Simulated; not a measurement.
# Magnetic transition of MnO from computed couplings

Manganosite (MnO), cubic, space group Fm3̄m (No. 225); a = 4.446 Å. Exchange couplings were computed with PBEsol+U (a plane-wave cutoff of 420 eV and 10 × 10 × 5 k-points for the magnetic cell of 4 atoms), with U = 4 eV on Mn d, in the antiferromagnetic state. A classical Heisenberg model with these couplings (pairs out to 6.3 Å, 512 spins in a periodic cell) was then sampled by Monte Carlo. The order parameter is 1 when all spins follow the pattern of the state that the couplings come from.

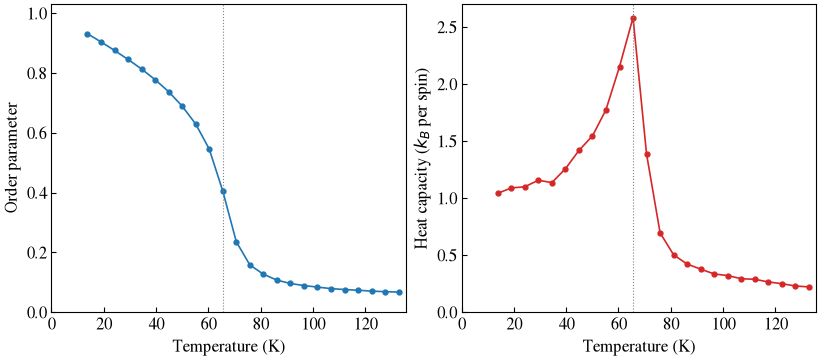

**Read the transition temperature off the plots.** The heat capacity is highest at 66 K, and the order parameter falls through one half at 62 K.

**Mean-field theory with the same couplings gives 115 K. How far is that from the simulation, and why?** It lies 76 % above the peak. Mean-field theory leaves out fluctuations; the small cell also moves the peak down by a few per cent.

The heat capacity tends to about 1 k_B per spin at low temperature, as it must for classical spins; real, quantum spins freeze out and it goes to zero. The measured Néel temperature is about 118 K (arXiv:1410.6377); the peak computed here lies 44 % below it.

Run time: 1.8 min on 4 threads of Arm Neoverse V2, shared host (SCF, exchange couplings and bands, from a saved state, PBEsol+U, spin-polarised, MnO, 4 atoms, k-mesh 10×10×5, cutoff 420 eV). The earlier runs whose files it reads are not counted.
